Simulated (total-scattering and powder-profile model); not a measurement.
# A simulated diffractometer scan of Cu₁₂Sb₄S₁₃

Cu₁₂Sb₄S₁₃ in the cubic space group I4̄3m, a = 10.391 Å. The scan is simulated, not measured: kinematic lines for Cu Kα₁ and Kα₂ radiation, an instrument's peak width, crystallites of 200 nm and a microstrain of 0.05 %, a background and counting noise; each point is the mean of seven steps.

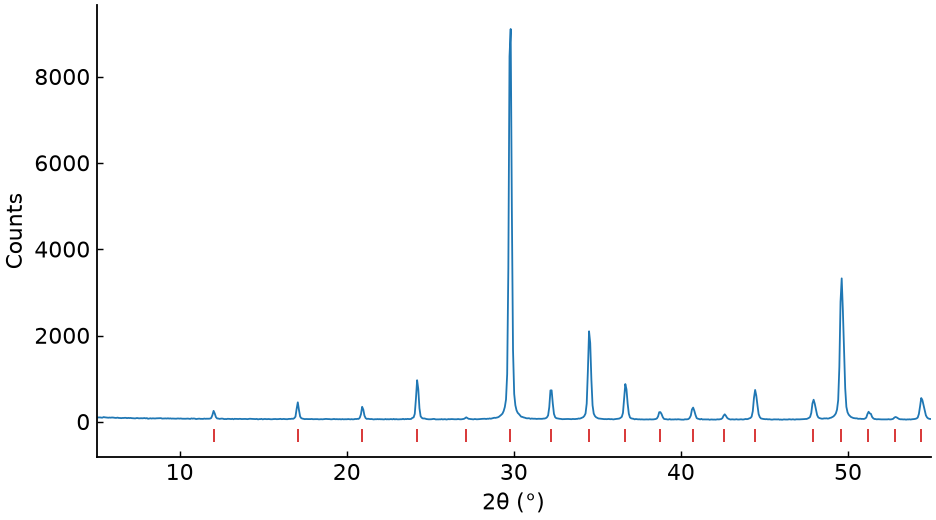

The ticks mark the lines that reach 0.4 % of the strongest; all 11 that reach 3 % of the strongest form maxima of their own. The highest peak, at 29.78°, is (222) with d = 3.000 Å. Kα₂ sets a second peak of half the height beside each line, 0.15° higher for (611) at 54.4°, where a line is 0.18° wide, so that the two merge.
